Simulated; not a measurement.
## TiTe2 (P-3m1): relaxation for a chemical potential

Wanted: TiTe2 (P-3m1) at rest, in the settings of the defect cells.

Calculated with an electronic-structure code; plane-wave PAW DFT, r2SCAN; relaxation of a reference phase for chemical potentials; PAW set soft_1.

## (1) The starting structure

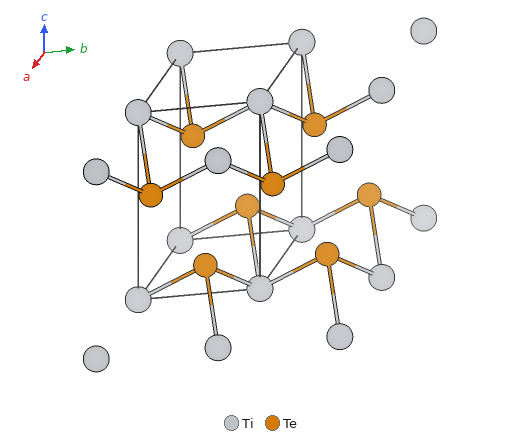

The starting structure, seen from a free direction (titanium light grey, tellurium orange). 2×2×1 cells are drawn. Bonds to atoms that aren't drawn are left out. Some periodic images of atoms are drawn too.

## (2) Reference phase

Lattice and positions are set free, within the symmetry that the program keeps.

Input file r2scan/input.yaml:

```yaml
crystal:
  lattice:
    - [3.8242092, 0.0, 0.0]
    - [-1.9121046, 3.3118623, 0.0]
    - [0.0, 0.0, 6.7182524]
  atoms:
    - { symbol: Ti, position: [0.0, 0.0, 0.0] }
    - { symbol: Te, position: [0.66666667, 0.33333333, 0.74983151] }
    - { symbol: Te, position: [0.33333333, 0.66666667, 0.25016849] }
basis:
  ecutwfc: 500
  xc_grid: 2
hamiltonian:
  xc: r2scan
  pseudopotentials: { kind: paw, paw: { folder: soft_1 } }
kpoints:
  mp_grid: { grid: [12, 12, 6] }
scf:
  occupations: { method: fermi_dirac, width: 0.05 }
  max_iter: 150
output:
  forces: true
  stress: true
relax:
  f_tol: 0.01
  max_steps: 60
  cell: {}
checkpoint:
  write: "../r2scan.run"
  compress: false
  write_wavefunctions: false
  write_every: 100000
```

Command:

```bash
$ dft run input.yaml --threads 4 --pin off --max-ram 6594MiB --backend cpu --events-out ev --progress --plain --runs-dir out
```

Numbers of over 12 decimals in the logs are rounded to 6 here.

Log:

```text
[... repeated set-up lines and file paths are left out, and long positions are rounded to six places ...]
Engine: dft, aarch64-unknown-linux-gnu
Pseudopotentials: kind: paw
Pseudopotential: Ti, paw, valence charge 12, recommended cutoff 500 eV (meta_gga), soft_1/Ti.paw
Pseudopotential: Te, paw, valence charge 16, recommended cutoff 500 eV (meta_gga), soft_1/Te.paw
Functional definition: r2SCAN
  parameter k0 = 0.174
  parameter k1 = 0.065
  parameter a1 = 4.9479
  exchange = r2scan_x(k0 = k0, k1 = k1, a1 = a1)
  correlation = r2scan_c
Crystal: 3 atoms, lattice volume = 85.088 Å³
Basis set: ecut = 500 eV, 2119 PW (Γ), exchange–correlation on 60×60×100 points (8 copies of the dense FFT grid, shifted against one another)
Bands: 27, of which v1, the nominal top of the filled ones, is band 22 counted from 1 (21 counted from 0)
Symmetry: 12 space group operations
Space group: P-3m1 (ITA 164), of the structure as read, at distance tolerance 4.4e-5 Å
k-points: 100 of 864
Non-local potential: Ti, projectors of the file, l = 0: 3, l = 1: 2, l = 2: 3, l = 3: 1
Non-local potential: Te, projectors of the file, l = 0: 2, l = 1: 2, l = 2: 2, l = 3: 1
PAW form: soft (Blöchl's): semilocal exchange-correlation on the pseudo side does not see the compensation charge
PAW frozen core: Ti, regenerated for the run's functional (the file was generated under x = pbe(κ = 0.804, μ = 0.219515), c = pbe(β = 0.066725))
PAW frozen core: Te, regenerated for the run's functional (the file was generated under x = pbe(κ = 0.804, μ = 0.219515), c = pbe(β = 0.066725))
PAW one-centre angular grid: Ti, 590 points (default); XC on 160 Gauss nodes
PAW one-centre angular grid: Te, 590 points (default); XC on 160 Gauss nodes
Initial density: superposition of atomic densities (chi_scale 0.1, normalization cell, long waves kept (reshape's long-wave potential 0.06 eV rms))
Initial wavefunctions: pseudopotential atomic-orbital guess
Functional: x = r2scan, c = r2scan; τ floored in thin density (d = 2e-4 eV/Å³)
SCF iter   1: F=—  HF=-16498.144907 eV  |F-HF|=—  |Δ(HF+E_count)|=         —  Δρ=8.49e-2  dr2=2.00e1  dr2_τ=2.29e-1  ethr=3.10e-3  ⟨swp⟩=6.5  Hψ=12029  notcnv=0
preconditioner: auto → LDOS  [metal: Δε(μ)=0.011 eV  Ē_g=5.883 eV  σ=0.050 eV  W_gap=0.06  n_scr=22 (ndim 8)  ℏωp=16.1 eV  f_vac=0.013  D(μ)=2.70/eV (n_scr^D=22)  β→1.0]
SCF iter   2: F=—  HF=-16496.980417 eV  |F-HF|=—  |Δ(HF+E_count)|=    1.16e0  Δρ=4.22e-2  dr2=3.53e0  dr2_τ=3.53e-1  ethr=3.10e-3  ⟨swp⟩=3.9  Hψ=6637  notcnv=0
SCF iter   3: F=—  HF=-16496.731414 eV  |F-HF|=—  |Δ(HF+E_count)|=   2.49e-1  Δρ=1.69e-2  dr2=5.26e-1  dr2_τ=1.40e-2  ethr=3.10e-3  ⟨swp⟩=2.7  Hψ=4304  notcnv=0  defer=2
SCF iter   4: F=—  HF=-16496.680572 eV  |F-HF|=—  |Δ(HF+E_count)|=   5.08e-2  Δρ=4.26e-3  dr2=3.01e-2  dr2_τ=2.66e-4  ethr=1.20e-3  ⟨swp⟩=2.0  Hψ=3352  notcnv=0
SCF iter   5: F=—  HF=-16496.679710 eV  |F-HF|=—  |Δ(HF+E_count)|=   8.62e-4  Δρ=1.25e-3  dr2=1.21e-3  dr2_τ=4.16e-5  ethr=6.85e-5  ⟨swp⟩=2.5  Hψ=5254  notcnv=0
SCF iter   6: F=—  HF=-16496.679283 eV  |F-HF|=—  |Δ(HF+E_count)|=   4.27e-4  Δρ=4.62e-4  dr2=2.97e-4  dr2_τ=1.28e-5  ethr=2.75e-6  ⟨swp⟩=2.0  Hψ=4947  notcnv=0
SCF iter   7: F=—  HF=-16496.679269 eV  |F-HF|=—  |Δ(HF+E_count)|=   1.47e-5  Δρ=1.90e-4  dr2=4.45e-5  dr2_τ=1.49e-6  ethr=6.75e-7  ⟨swp⟩=2.2  Hψ=3568  notcnv=0
SCF iter   8: F=—  HF=-16496.679263 eV  |F-HF|=—  |Δ(HF+E_count)|=   6.07e-6  Δρ=5.44e-5  dr2=4.16e-6  dr2_τ=5.29e-8  ethr=1.01e-7  ⟨swp⟩=2.6  Hψ=4356  notcnv=0
SCF iter   9: F=-16496.679262 eV  HF=-16496.679262 eV  |F-HF|=4.95e-9  |Δ(HF+E_count)|=   3.98e-7  Δρ=4.36e-6  dr2=1.25e-8  dr2_τ=1.92e-9  ethr=2.27e-10  ⟨swp⟩=4.3  Hψ=11126  notcnv=0
SCF 1 converged in 9 iterations: F = -16496.679262 eV  dr2 = 1.25e-8
  greatest PAW one-centre occupation: 1.000 electrons in one spin orbital (limit 2), on the Ti atom at site 0 (counted from 0), in its partial waves of l = 0
relax step   1: F+E_penalty+E_count = -16496.67926225 eV  Δ(F+E_penalty+E_count) = +0.000e0 eV  max|allowed force component| = 2.405e-2 eV/Å  Δτ_max = 0.0000 Å  P = +0.028 GPa  Ω = 85.088 Å³  (9 SCF iters, dr2 threshold 1.00e-7 eV, accepted)
[... the SCF cycles and remarks between the steps are left out from here to the last step ...]
relax step   2: F+E_penalty+E_count = -16496.68007014 eV  Δ(F+E_penalty+E_count) = -8.079e-4 eV  max|allowed force component| = 6.261e-2 eV/Å  Δτ_max = 0.0071 Å  P = -0.046 GPa  Ω = 84.826 Å³  energy of the carried Pulay correction = +5.003e-5 eV  (5 SCF iters, dr2 threshold 3.00e-7 eV, accepted)
relax step   3: F+E_penalty+E_count = -16496.68105662 eV  Δ(F+E_penalty+E_count) = -9.865e-4 eV  max|allowed force component| = 1.328e-2 eV/Å  Δτ_max = 0.0145 Å  P = +0.022 GPa  Ω = 85.420 Å³  energy of the carried Pulay correction = -6.310e-5 eV  (5 SCF iters, dr2 threshold 2.45e-7 eV, accepted)
relax step   4: F+E_penalty+E_count = -16496.68142090 eV  Δ(F+E_penalty+E_count) = -3.643e-4 eV  max|allowed force component| = 8.156e-3 eV/Å  Δτ_max = 0.0143 Å  P = +0.044 GPa  Ω = 86.073 Å³  energy of the carried Pulay correction = -1.867e-4 eV  (7 SCF iters, dr2 threshold 1.55e-8 eV, accepted)
relax step   5: F+E_penalty+E_count = -16496.68143099 eV  Δ(F+E_penalty+E_count) = -1.009e-5 eV  max|allowed force component| = 3.616e-3 eV/Å  Δτ_max = 0.0047 Å  P = +0.018 GPa  Ω = 86.332 Å³  energy of the carried Pulay correction = -2.355e-4 eV  (7 SCF iters, dr2 threshold 2.04e-8 eV, accepted)
Basis set: ecut = 500 eV, 2167 PW (Γ), exchange–correlation on 60×60×108 points (8 copies of the dense FFT grid, shifted against one another)
Initial wavefunctions: pseudopotential atomic-orbital guess (no wavefunctions were taken with the density)
iter 1 solved again at ethr=4.91e-7 eV; its pass at ethr=3.10e-3 eV (dr2=2.16e-4 eV) is discarded
SCF iter   1: F=—  HF=-16496.681673 eV  |F-HF|=—  |Δ(HF+E_count)|=         —  Δρ=6.58e-5  dr2=1.45e-7  dr2_τ=8.91e-7  ethr=4.91e-7  ⟨swp⟩=3.0  Hψ=19147  notcnv=0
eigensolver tolerance schedule: the retry pair's looser diagonalisation over-reported the residual by 1485.21 of it (diagonalisation noise at 0.31 of the residual, at the tolerance the schedule requests for it); [...]
SCF iter   2: F=—  HF=-16496.681715 eV  |F-HF|=—  |Δ(HF+E_count)|=   4.29e-5  Δρ=7.49e-6  dr2=8.03e-8  dr2_τ=1.84e-9  ethr=3.30e-10  ⟨swp⟩=2.4  Hψ=5026  notcnv=0
SCF iter   3: F=—  HF=-16496.681715 eV  |F-HF|=—  |Δ(HF+E_count)|=   6.78e-9  Δρ=5.70e-6  dr2=6.37e-8  dr2_τ=3.16e-9  ethr=1.83e-10  ⟨swp⟩=3.0  Hψ=4975  notcnv=0
SCF iter   4: F=—  HF=-16496.681715 eV  |F-HF|=—  |Δ(HF+E_count)|=   4.38e-9  Δρ=1.67e-6  dr2=3.28e-9  dr2_τ=1.86e-11  ethr=1.45e-10  ⟨swp⟩=1.1  Hψ=2709  notcnv=0
SCF iter   5: F=—  HF=-16496.681715 eV  |F-HF|=—  |Δ(HF+E_count)|=  3.78e-10  Δρ=3.28e-7  dr2=1.45e-10  dr2_τ=2.18e-12  ethr=7.47e-12  ⟨swp⟩=2.7  Hψ=4940  notcnv=0
SCF iter   6: F=-16496.681715 eV  HF=-16496.681715 eV  |F-HF|=0.00e0  |Δ(HF+E_count)|=  3.64e-12  Δρ=5.13e-8  dr2=3.39e-12  dr2_τ=6.31e-14  ethr=1.00e-12  ⟨swp⟩=6.0  Hψ=11171  notcnv=0
SCF 6 converged in 6 iterations: F = -16496.681715 eV  dr2 = 3.39e-12
relax step   6: F+E_penalty+E_count = -16496.68171544 eV  Δ(F+E_penalty+E_count) = -2.844e-4 eV  max|allowed force component| = 3.602e-3 eV/Å  Δτ_max = 0.0000 Å  P = +0.019 GPa  Ω = 86.332 Å³  stress off target by 2.62e-2 GPa  SCF on the basis re-selected at this cell (its energy is not comparable with the rows above)  (6 SCF iters)
basis re-selected at this cell: Δ(F+E_penalty+E_count) = -2.844e-4 eV, ΔP = +0.001 GPa vs the last step (what re-selecting the basis moved, of the pressure what is left beyond the Pulay correction that the steps carried, after the strain that the cell walked [...]
SCF converged after 6 iterations
Free energy (F): -16496.681715 eV
Harris-Foulkes:  -16496.681715 eV  (|F-HF|=0.00e0)
Internal energy: -16496.672162 eV  (E = F + TS)
E sigma→0 (E₀):  -16496.676939 eV
Entropy (-TS):   -0.009553 eV (-3.184 meV/atom)
Fermi energy:    9.118407 eV
--- Per-component energies (eV) ---
  E_band       = -753.872845
  E_kinetic    = 622.825279
  E_local      = -4647.222431  (includes V_loc(G=0)·N_el)
  E_nonlocal   = 192.357587
  E_hartree    = 2215.228093
  E_xc         = -338.087699
  E_vxc        = -376.989674  (∫ρ·V_xc dr)
  E_paw        = -10443.376366  (= ΣΔE_a)
  E_vpaw       = -998.489168  (= ΣTr[D̂ρ^β])
  E_aug_tail   = 0.000018  (compensation charges beyond the density's cutoff)
  E_vtau       = 23.189305  (kinetic-family band-sum trace: ∫τ·v_τ [+ j·A + Jᵃ·Aᵃ] dr)
  E_ewald      = -4098.712934
  E_core_change = 0.316291  (= ΣΔE_core)
  E_smearing   = -0.009553  (= −TS)
  E_closure    = -0.000000  (closes the sum)
  Σ components = -16496.681715   (vs F -16496.681715, Δ=0.00e0)
--- Forces (eV/Å), atoms counted from 1 ---
  atom   1  Ti     0.00000000     0.00000000     0.00000000
  atom   2  Te     0.00000000     0.00000000    -0.00360191
  atom   3  Te     0.00000000    -0.00000000     0.00360191
  max |Σ_I F_I| component: 1.16e-18 eV/Å
--- Stress (GPa, compression-positive) ---
        0.015317       0.000000      -0.000000
       -0.000000       0.015317      -0.000000
       -0.000000       0.000000       0.026177
  P = ⅓ Tr σ = 0.0189 GPa (0.189 kbar)
--- Relaxed structure (5 steps of the walk, 5 accepted, 1 SCFs on fresh bases) ---
  F+E_penalty+E_count = -16496.68171544 eV   max|allowed force component| = 3.602e-3 eV/Å   (the final SCF, on the basis selected at the relaxed cell)
  cell:  # Å, volume = 86.3317 Å³
    - [3.801409, 0.0, 0]
    - [-1.900705, 3.292117, 0]
    - [0, 0, 6.898431]
  atoms:
    - { symbol: Ti, position: [0, 0, 0] }
    - { symbol: Te, position: [0.666667, 0.333333, 0.753763] }
    - { symbol: Te, position: [0.333333, 0.666667, 0.246237] }
```

Elapsed: 42 s, on 4 threads of Arm Neoverse V1, shared host; peak memory 0.61 GiB.

Step by step:

| step | energy less that of the first step (eV) | largest force component (eV/Å) | pressure (GPa) | volume (Å³) |
| --- | --- | --- | --- | --- |
| 1 | 0.0000 | 0.0241 | 0.03 | 85.09 |
| 2 | -0.0008 | 0.0626 | -0.05 | 84.83 |
| 3 | -0.0018 | 0.0133 | 0.02 | 85.42 |
| 4 | -0.0022 | 0.0082 | 0.04 | 86.07 |
| 5 | -0.0022 | 0.0036 | 0.02 | 86.33 |
| 6* | -0.0025 | 0.0036 | 0.02 | 86.33 |

Relaxation steps marked * repeat the geometry before them on a plane-wave basis chosen anew for their cell, so energy and pressure can jump there.

The run keeps the 12 symmetry operations that it works with, so distortions that break them were not tested.

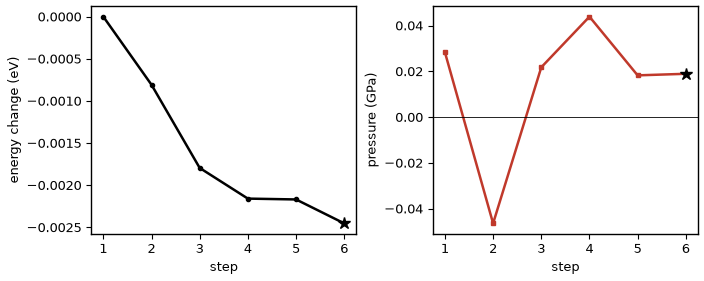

Energy and pressure along the relaxation. Stars mark steps on a basis chosen anew.

| conventional cell, symmetrised | before | after | change |
| --- | --- | --- | --- |
| a (Å) | 3.824 | 3.801 | -0.6 % |
| b (Å) | 3.824 | 3.801 | -0.6 % |
| c (Å) | 6.718 | 6.898 | +2.7 % |
| volume (Å³/atom) | 28.36 | 28.78 | +1.5 % |

The atoms that moved most (Å, as changes of fractional coordinates times the final cell):

| atom | dx | dy | dz | length |
| --- | --- | --- | --- | --- |
| Te3 | 0.000 | 0.000 | -0.027 | 0.027 |
| Te2 | 0.000 | 0.000 | 0.027 | 0.027 |

The relaxed structure:

```xyz
3
Lattice="3.8014 0.0000 0.0000 -1.9007 3.2921 0.0000 0.0000 0.0000 6.8984" Properties=species:S:1:pos:R:3 pbc="T T T"
Ti    0.0000    0.0000    0.0000
Te    1.9007    1.0974    5.1998
Te    0.0000    2.1947    1.6986
```

Numbers from this step:

| Property | Result |
| --- | --- |
| energy per atom on the program's zero | -5498.8923 eV |

The relaxation ends with a largest force component of 0.0036 eV/Å and a pressure of 0.02 GPa.

## (3) What came out

```json
{"formation energy from Ti (hcp) and Te (trigonal tellurium)": "-0.832 eV/atom", "volume per atom, start and end": "28.36 and 28.78 Å³", "cell vectors at the end, lengths": "3.801, 3.801, 6.898 Å"}
```

In words: The cell grew by 1.5 % in volume. From the first step to the last the energy fell by 0.002 eV, across changes of basis, and the largest move was 0.027 Å (Te3 and 1 other atom alike). The energy per atom is on the program's own zero and has a meaning only in differences between runs alike.

[Logs are printed without paths, hosts, clocks, repeated set-up lines and the standing remarks that a program may print on its own settings, such as how far it seeks lower states.]

[Elemental Th, Pa, Ac and Ra were run at their measured lattice, without relaxation.]

[Hosts, paths, dates, database ids (printed as entryN), source tags and the programs' standing remarks are cut or masked in the printed files.]
